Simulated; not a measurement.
# Phonons of NaBi

NaBi in the tetragonal space group P4/mmm, with a = 3.373 Å and c = 4.888 Å. The plot shows phonons computed with PBEsol by density-functional perturbation theory on 4 × 4 × 2 wavevectors (a plane-wave cutoff of 1034 eV and 12 × 12 × 8 k-points). Acoustic and optical branches have colours of their own.

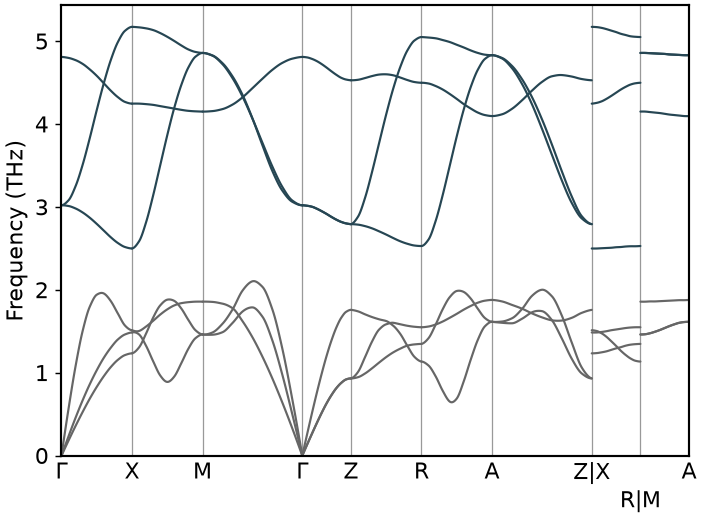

The top of the dispersion is 5.17 THz, reached at X. A gap from 2.10 to 2.50 THz parts the acoustic from the optical branches on these lines. Next to Γ, towards X, the slopes of the three acoustic branches are 1.2, 1.6 and 3.8 km/s; these are the speeds of sound in that direction. The zero-point energy comes to 17.4 meV per atom.

Run time: 4 min on 16 threads of Arm Neoverse V2, shared host (DFPT phonons, PBEsol, NaBi, 2 atoms, k-mesh 12×12×8, cutoff 1034 eV, q-mesh 4×4×2).
